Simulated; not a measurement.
**Cr (Chromium): which magnetic order is lowest**

A self-consistent run ends on one state, which hangs on the start. Several orders of Cr (Chromium) are therefore started and their energies compared.

Method: PBE; plane-wave spin-polarised DFT, collinear, PAW, self-consistent single point; PAW set soft_1.

## 1. The starting structure

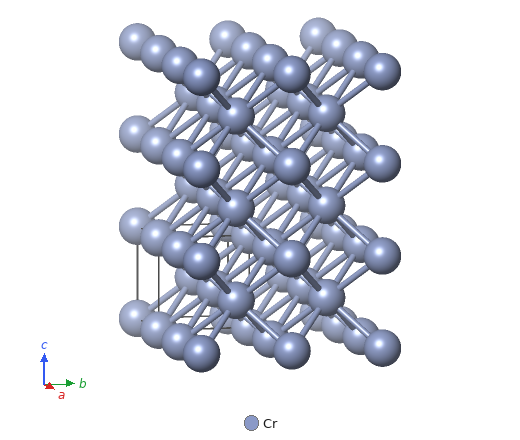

The cell as given, slightly off an axis (chromium light blue). 3×2×3 cells are drawn. This picture shows the conventional cell, with its axes. Some periodic images of atoms are drawn too.

Structure file:

```cif
data_structure
_symmetry_space_group_name_H-M 'P 1'
_symmetry_Int_Tables_number 1
_cell_length_a 2.4975
_cell_length_b 2.4975
_cell_length_c 2.4975
_cell_angle_alpha 109.471
_cell_angle_beta 109.471
_cell_angle_gamma 109.471
_cell_volume 11.99
loop_
_atom_site_label
_atom_site_type_symbol
_atom_site_fract_x
_atom_site_fract_y
_atom_site_fract_z
_atom_site_occupancy
Cr1 Cr 0.00000 0.00000 0.00000 1
```

## 2. Start 1: ferro +

The first start has every moment pointing the same way.

Input file input.yaml:

```yaml
crystal:
  lattice:
    - [-1.44195, 1.44195, 1.44195]
    - [1.44195, -1.44195, 1.44195]
    - [1.44195, 1.44195, -1.44195]
  atoms:
    - { symbol: Cr, position: [0.0, 0.0, 0.0], spin: 2.5 }
magnetization:
  spin_polarized: true
kpoints:
  mp_grid: { grid: [16, 16, 16] }
hamiltonian:
  xc: pbe
  pseudopotentials: { kind: paw, paw: { folder: soft_1 } }
scf:
  occupations: { method: fermi_dirac, width: 0.05 }
  lower_state_search: "off"
checkpoint:
  write: ground.run
  compress: false
  write_wavefunctions: false
  write_every: 100000
```

Command:

```sh
$ dft run input.yaml --threads 4 --pin off --max-ram 8192MiB --backend cpu --events-out ev --progress --plain --runs-dir out
```

Numbers of over 12 decimals in the logs are rounded to 6 here.

Output:

```text
Engine: dft, aarch64-unknown-linux-gnu
Pseudopotentials: kind: paw
Pseudopotential: Cr, paw, valence charge 14, recommended cutoff 420 eV (normal), soft_1/Cr.paw
Functional definition: PBE
  parameter kappa = 0.804
  parameter beta = 0.066725
  exchange = pbe_x(kappa = kappa, mu = beta*pi^2/3)
  correlation = pbe_c(beta = beta)
Crystal: 1 atoms, lattice volume = 11.993 Å³
Basis set: ecut = 420 eV, 225 PW (Γ)
Bands: 13, of which v1, the nominal top of the filled ones, is band 7 counted from 1 (6 counted from 0)
Symmetry: 48 space group operations
Space group: Im-3m (ITA 229), of the structure as read, at distance tolerance 2.3e-5 Å
Magnetic group: BNS 229.140 (UNI 1642), of the structure as read, at distance tolerance 2.3e-5 Å
k-points: 145 of 4096
Non-local potential: Cr, projectors of the file, l = 0: 3, l = 1: 2, l = 2: 3, l = 3: 1
PAW form: soft (Blöchl's): semilocal exchange-correlation on the pseudo side does not see the compensation charge
PAW one-centre angular grid: Cr, 590 points (default); XC on 64 Gauss nodes
Initial density: superposition of atomic densities (chi_scale 0.1, normalization cell)
Starting moments: Σ|m| = 2.5 μB on 1 of 1 site
Initial wavefunctions: pseudopotential atomic-orbital guess
Functional: x = pbe(κ = 0.804, μ = 0.219515), c = pbe(β = 0.066725)
SCF iter   1: F=—  HF=-3378.367510 eV  |F-HF|=—  |Δ(HF+E_count)|=         —  Δρ=3.02e-1 (↑3.02e-1 ↓1.02e-1)  dr2=5.91e0  dr2_m=3.95e0  M=0.599 μB ∫|m|=0.621 μB  β_m=0.30  ethr=3.10e-3  ⟨swp⟩=4.3  Hψ=17387  notcnv=0
preconditioner: auto → none  [metal: Δε(μ)=0.012 eV  Ē_g=11.711 eV  σ=0.050 eV  W_gap=0.06  n_scr=0 (ndim 8)  ℏωp=26.3 eV  f_vac=0.000  D(μ)=1.15/eV (n_scr^D=12)]
SCF iter   2: F=—  HF=-3377.193990 eV  |F-HF|=—  |Δ(HF+E_count)|=    1.17e0  Δρ=1.38e-1 (↑1.38e-1 ↓1.20e-1)  dr2=1.72e-1  dr2_m=1.77e0  M=0.652 μB ∫|m|=0.658 μB  β_m=0.30  ethr=3.10e-3  ⟨swp⟩=2.0  Hψ=9619  notcnv=0  defer=246
SCF iter   3: F=—  HF=-3377.360832 eV  |F-HF|=—  |Δ(HF+E_count)|=   1.67e-1  Δρ=1.07e-1 (↑1.06e-1 ↓1.07e-1)  dr2=3.17e-2  dr2_m=1.22e0  M=0.471 μB ∫|m|=0.486 μB  β_m=0.30  ethr=1.23e-3  ⟨swp⟩=1.8  Hψ=5595  notcnv=0  defer=238
SCF iter   4: F=—  HF=-3377.488330 eV  |F-HF|=—  |Δ(HF+E_count)|=   1.27e-1  Δρ=8.55e-2 (↑8.52e-2 ↓8.55e-2)  dr2=2.42e-4  dr2_m=8.01e-1  M=0.351 μB ∫|m|=0.374 μB  β_m=0.30  ethr=2.26e-4  ⟨swp⟩=2.5  Hψ=6474  notcnv=0  defer=236
SCF iter   5: F=—  HF=-3377.578108 eV  |F-HF|=—  |Δ(HF+E_count)|=   8.98e-2  Δρ=6.70e-2 (↑6.70e-2 ↓6.58e-2)  dr2=2.32e-4  dr2_m=4.85e-1  M=0.289 μB ∫|m|=0.313 μB  β_m=0.30  ethr=1.73e-6  ⟨swp⟩=2.0  Hψ=6301  notcnv=0  defer=236
SCF iter   6: F=—  HF=-3377.632892 eV  |F-HF|=—  |Δ(HF+E_count)|=   5.48e-2  Δρ=5.43e-2 (↑5.30e-2 ↓5.43e-2)  dr2=2.17e-4  dr2_m=3.16e-1  M=0.219 μB ∫|m|=0.245 μB  β_m=0.30  ethr=1.66e-6  ⟨swp⟩=1.6  Hψ=5308  notcnv=0  defer=236
SCF iter   7: F=—  HF=-3377.668747 eV  |F-HF|=—  |Δ(HF+E_count)|=   3.59e-2  Δρ=4.37e-2 (↑4.37e-2 ↓4.35e-2)  dr2=7.59e-6  dr2_m=2.09e-1  M=0.161 μB ∫|m|=0.189 μB  β_m=0.30  ethr=1.55e-6  ⟨swp⟩=2.1  Hψ=5643  notcnv=0  defer=219
Mixer restart at iter 7: flushing history
spin-set hold released at iteration 7 (site moments contracting): the magnetisation degrees of freedom join the quasi-Newton model from the next iteration; the mixer history was flushed
SCF iter   8: F=—  HF=-3377.692185 eV  |F-HF|=—  |Δ(HF+E_count)|=   2.34e-2  Δρ=3.49e-2 (↑3.49e-2 ↓3.45e-2)  dr2=2.97e-5  dr2_m=1.32e-1  M=0.123 μB ∫|m|=0.150 μB  β_m=0.55  ethr=5.42e-8  ⟨swp⟩=2.2  Hψ=5923  notcnv=0  defer=216
SCF iter   9: F=—  HF=-3377.730139 eV  |F-HF|=—  |Δ(HF+E_count)|=   3.80e-2  Δρ=5.06e-3 (↑2.97e-3 ↓5.06e-3)  dr2=4.39e-4  dr2_m=1.76e-3  M=0.018 μB ∫|m|=0.028 μB  β_m=0.61  ethr=5.42e-8  ⟨swp⟩=3.4  Hψ=8511  notcnv=0  defer=209
SCF iter  10: F=—  HF=-3377.730850 eV  |F-HF|=—  |Δ(HF+E_count)|=   7.11e-4  Δρ=1.61e-3 (↑1.61e-3 ↓7.22e-4)  dr2=3.86e-4  dr2_m=4.72e-5  M=0.002 μB ∫|m|=0.007 μB  β_m=0.50  ethr=5.42e-8  ⟨swp⟩=2.5  Hψ=7691  notcnv=0  defer=183
SCF iter  11: F=—  HF=-3377.730770 eV  |F-HF|=—  |Δ(HF+E_count)|=   8.03e-5  Δρ=5.40e-4 (↑4.70e-4 ↓5.40e-4)  dr2=3.40e-6  dr2_m=2.69e-5  M=0.001 μB ∫|m|=0.006 μB  β_m=0.75  ethr=5.42e-8  ⟨swp⟩=2.0  Hψ=5778  notcnv=0  defer=183
SCF iter  12: F=—  HF=-3377.730842 eV  |F-HF|=—  |Δ(HF+E_count)|=   7.22e-5  Δρ=1.22e-4 (↑9.66e-5 ↓1.22e-4)  dr2=8.44e-8  dr2_m=1.30e-6  M=-0.000 μB ∫|m|=0.000 μB  β_m=0.88  ethr=7.14e-10  ⟨swp⟩=1.3  Hψ=10715  notcnv=0
iter 13 did not close the SCF: its close was put off for a magnetic moment that had not settled (scf_convergence_deferred on its scf_iter line)
SCF iter  13: F=-3377.730843 eV  HF=-3377.730843 eV  |F-HF|=1.65e-8  |Δ(HF+E_count)|=   7.21e-7  Δρ=1.39e-5 (↑9.30e-6 ↓1.39e-5)  dr2=2.79e-9  dr2_m=1.43e-8  M=-0.000 μB ∫|m|=0.000 μB  β_m=0.94  ethr=6.03e-10  ⟨swp⟩=2.0  Hψ=6972  notcnv=0
iter 14 did not close the SCF: its close was put off for a magnetic moment that had not settled (scf_convergence_deferred on its scf_iter line)
SCF iter  14: F=-3377.730843 eV  HF=-3377.730843 eV  |F-HF|=3.74e-10  |Δ(HF+E_count)|=   2.39e-8  Δρ=1.41e-6 (↑1.41e-6 ↓1.27e-6)  dr2=9.58e-13  dr2_m=1.98e-10  M=0.000 μB ∫|m|=0.000 μB  β_m=0.97  ethr=2.00e-11  ⟨swp⟩=1.0  Hψ=10638  notcnv=0
SCF iter  15: F=-3377.730843 eV  HF=-3377.730843 eV  |F-HF|=1.82e-12  |Δ(HF+E_count)|=  5.55e-10  Δρ=2.70e-7 (↑2.64e-7 ↓2.70e-7)  dr2=2.81e-13  dr2_m=7.50e-12  M=-0.000 μB ∫|m|=0.000 μB  ethr=1.00e-12  ⟨swp⟩=1.0  Hψ=10557  notcnv=0
WARN: the starting moments were not kept: the SCF closed with an absolute magnetisation of 1.4e-6 μB, where they sum to 2.5 μB in size (1 site). That is at most 0.1 of that sum. Measured as dr2_m measures the in/out step, that magnetisation stands 2.3e-12 eV from none, at or under the dr2_threshold of 1.0e-7 eV: it is no larger than a step whose dr2_m would equal this threshold. The system may hold no moment; this SC [...]
SCF 1 converged in 15 iterations: F = -3377.730843 eV  dr2 = 2.81e-13
  greatest PAW one-centre occupation: 1.000 electrons in one spin orbital (limit 2), on the Cr atom at site 0 (counted from 0), in its partial waves of l = 0
SCF converged after 15 iterations
Magnetization: -0.0000 μB (7.0000 up, 7.0000 down)
Absolute magnetization: 0.0000 μB (∫|ρ↑−ρ↓|, with the PAW one-centre terms)
Spin contamination: 0.0000 ħ² per cell (⟨S²⟩ above its minimum at these occupations)
Per-site moments (μB) at R_I (Å): [(-1.2488055566680583e-6, 1.030231)]
Free energy (F): -3377.730843 eV
Harris-Foulkes:  -3377.730843 eV  (|F-HF|=1.82e-12)
Internal energy: -3377.725386 eV  (E = F + TS)
E sigma→0 (E₀):  -3377.728115 eV
Entropy (-TS):   -0.005456 eV (-5.456 meV/atom)
Fermi energy:    18.577403 eV
--- Per-component energies (eV) ---
  E_band       = -155.726692
  E_kinetic    = 302.141822
  E_local      = -1130.363297  (includes V_loc(G=0)·N_el)
  E_nonlocal   = 41.649855
  E_hartree    = 523.846117
  E_xc         = -116.113890
  E_vxc        = -147.808293  (∫ρ·V_xc dr)
  E_paw        = -1218.117850  (= ΣΔE_a)
  E_vpaw       = -269.039902  (= ΣTr[D̂ρ^β])
  E_aug_tail   = 0.000887  (compensation charges beyond the density's cutoff)
  E_ewald      = -1780.769030
  E_smearing   = -0.005456  (= −TS)
  E_closure    = 0.000000  (closes the sum)
  Σ components = -3377.730843   (vs F -3377.730843, Δ=0.00e0)
```

The job ended after 1.4 s (4 threads of Arm Neoverse V1, shared host; peak memory 0.26 GiB; 4.8 s of CPU time).

The site moment vanishes on all atoms.

The run ends non-magnetic by the rule used here (no moment over 0.15 μB; the largest is 0.000).

## 3. Order 2, typed as antiferro q=(0,0,1/2) +−

Wavevectors q are in fractions of the reciprocal vectors of the first cell as typed.

Now an order with opposed moments, at the same cutoff and smearing.

This order needs a doubled cell of 2 atoms.

input.yaml, the sections that differ from step 2:

```yaml
crystal:
  lattice:
    - [-1.44195, 1.44195, 1.44195]
    - [1.44195, -1.44195, 1.44195]
    - [2.8839, 2.8839, -2.8839]
  atoms:
    - { symbol: Cr, position: [0.0, 0.0, 0.0], spin: 2.5 }
    - { symbol: Cr, position: [0.0, 0.0, 0.5], spin: -2.5 }
kpoints:
  mp_grid: { grid: [16, 16, 8] }
# magnetization, hamiltonian, scf, checkpoint: as in step 2
```

Output:

```text
[...]
Crystal: 2 atoms, lattice volume = 23.985 Å³
Basis set: ecut = 420 eV, 459 PW (Γ)
Bands: 21, of which v1, the nominal top of the filled ones, is band 14 counted from 1 (13 counted from 0)
Symmetry: 8 space group operations
[...]
k-points: 333 of 2048
[...]
Starting moments: Σ|m| = 5 μB on 2 of 2 sites
Starting magnetic order: antiferromagnet; a translation exchanges its spin sublattices: spin-degenerate at every k-point
[...]
SCF iter   1: F=—  HF=-6757.473940 eV  |F-HF|=—  |Δ(HF+E_count)|=         —  Δρ=1.92e-1 (↑1.92e-1 ↓1.92e-1)  dr2=1.11e1  dr2_m=5.02e0  M=0.000 μB ∫|m|=2.181 μB  β_m=0.30  ethr=3.10e-3  ⟨swp⟩=3.6  Hψ=24252  notcnv=0  defer=6
[...]
SCF iter  21: F=-6755.461685 eV  HF=-6755.461685 eV  |F-HF|=8.19e-12  |Δ(HF+E_count)|=  6.83e-10  Δρ=2.74e-7 (↑2.74e-7 ↓2.74e-7)  dr2=1.97e-11  dr2_m=7.48e-12  M=0.000 μB ∫|m|=0.000 μB  ethr=1.00e-12  ⟨swp⟩=1.0  Hψ=19176  notcnv=0
[...]
SCF 1 converged in 21 iterations: F = -6755.461685 eV  dr2 = 1.97e-11
[...]
SCF converged after 21 iterations
Magnetization: 0.0000 μB (14.0000 up, 14.0000 down)
Absolute magnetization: 0.0000 μB (∫|ρ↑−ρ↓|, with the PAW one-centre terms)
[...]
Per-site moments (μB) at R_I (Å): [(1.8949104780872054e-6, 1.030231), (-1.8949104780872054e-6, 1.030231)]
Free energy (F): -6755.461685 eV
[...]
Internal energy: -6755.450773 eV  (E = F + TS)
E sigma→0 (E₀):  -6755.456229 eV
Entropy (-TS):   -0.010913 eV (-5.456 meV/atom)
Fermi energy:    18.577402 eV
[...]
```

Run time: 5.3 s. Hardware: 4 threads; peak memory 0.45 GiB; 20 s of CPU time.

The site moment vanishes on all atoms.

The run ends non-magnetic by the rule used here (no moment over 0.15 μB; the largest is 0.000).

## 4. Start 3: antiferro q=(1/2,1/2,1/2) +−

The density is converged from the given moments; the state reached depends on that start.

This order needs a doubled cell of 2 atoms.

This run holds the same structure in another cell (a 2.498 → 4.995 Å, b 2.498 → 2.884 Å, c 4.995 → 2.884 Å, α 109.5 → 90.0°, β 109.5 → 54.7°, γ 109.5 → 54.7°).

input.yaml, the sections that differ from step 3:

```yaml
crystal:
  lattice:
    - [-2.8839, 2.8839, 2.8839]
    - [0.0, 0.0, 2.8839]
    - [0.0, 2.8839, 0.0]
  atoms:
    - { symbol: Cr, position: [0.0, 0.0, 0.0], spin: 2.5 }
    - { symbol: Cr, position: [0.5, 0.0, 0.0], spin: -2.5 }
kpoints:
  mp_grid: { grid: [8, 16, 16] }
# magnetization, hamiltonian, scf, checkpoint: as in step 3
```

Output:

```text
[...]
Crystal: 2 atoms, lattice volume = 23.985 Å³
Basis set: ecut = 420 eV, 461 PW (Γ)
Bands: 21, of which v1, the nominal top of the filled ones, is band 14 counted from 1 (13 counted from 0)
[... 1 set-up line left out ...]
[...]
k-points: 85 of 2048
[...]
Starting moments: Σ|m| = 5 μB on 2 of 2 sites
[...]
SCF converged after 16 iterations
Magnetization: 0.0000 μB (14.0000 up, 14.0000 down)
Absolute magnetization: 2.4253 μB (∫|ρ↑−ρ↓|, with the PAW one-centre terms)
[...]
Per-site moments (μB) at R_I (Å): [(1.130741, 1.030231), (-1.130741, 1.030231)]
Free energy (F): -6755.501979 eV
[...]
Internal energy: -6755.496389 eV  (E = F + TS)
E sigma→0 (E₀):  -6755.499184 eV
Entropy (-TS):   -0.005590 eV (-2.795 meV/atom)
Fermi energy:    18.556542 eV
[...]
```

Elapsed: 1.4 s, on 4 threads; peak memory 0.31 GiB.

Site moment by atom:

```csv
atom,site moment (μB)
Cr1,1.13
Cr2,-1.13
```

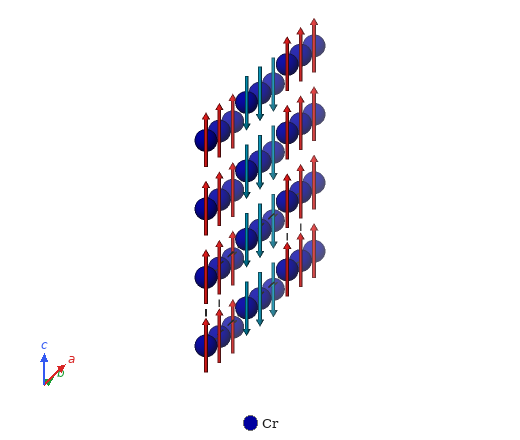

Site moment as arrows, the longest 1.13 μB. Up and down stand for the sign. Arrows give size and sign along the axis of quantisation, drawn up and down the page. The two directions have two colours. 1×2×3 cells are drawn. Some periodic images of atoms are drawn too.

The run ends antiferromagnetic, with moments up to 1.13 μB, 20.1 meV an atom below the first run in free energy.

## 5. Energies of the orders

Lowest of the starts tried; no proof of the ground state; «order kept» is no where a typed moment turned over or fell under 0.15 μB. Ranking, by row:

```csv
typed order,final state,order kept,energy over the lowest (meV an atom),energy (meV a magnetic atom),largest moment (μB),net moment (μB a cell),atoms
"antiferro q=(1/2,1/2,1/2) +-",antiferromagnetic,yes,0,0,1.131,0,2
"antiferro q=(0,0,1/2) +-",non-magnetic,no,20.15,20.15,0,0,2
ferro +,non-magnetic,no,20.15,20.15,0,0,1
```

## 6. What came out

```
lowest state found                : antiferromagnetic (typed antiferro q=(1/2,1/2,1/2) +−)
largest site moment in that state : 1.13 μB
net moment a cell in that state   : 0 μB
next state                        : non-magnetic, 20.1 meV a magnetic atom higher
```

What this shows: Of the runs that finished, the antiferromagnetic state from the start «antiferro q=(1/2,1/2,1/2) +−» lies lowest, with moments up to 1.13 μB, 20 meV a magnetic atom below the next, a non-magnetic state. That difference is the free energy gained by forming the moments at this smearing; at zero width it is larger. 2 of 3 starts lost or turned typed moments, so their energies belong to the state reached, not the one typed.

**Limits.** Only free energies at a smearing of 0.05 eV are compared; with states at the Fermi level the differences shift at zero width. Only the starts of this study were tried, which is no proof of the ground state: further patterns and wavevectors are not in the ranking. The cell is a database entry; whether it is the phase that this substance takes at low temperature was not checked, so the results belong to this structure alone. The program's own search for lower states was off in the run that this rests on.

[Logs and program files are shortened in this print: banners, set-up blocks, solver, clock and traceback lines can be left out without a mark of their own.]

[Logs are printed without paths, hosts, clocks, repeated set-up lines and the standing remarks that a program may print on its own settings, such as how far it seeks lower states.]

[Hosts, paths, dates, database ids (printed as entryN), source tags and the programs' standing remarks are cut or masked in the printed files.]

[Where a cell is said to come from a database of computed structures, the database is the Materials Project.]
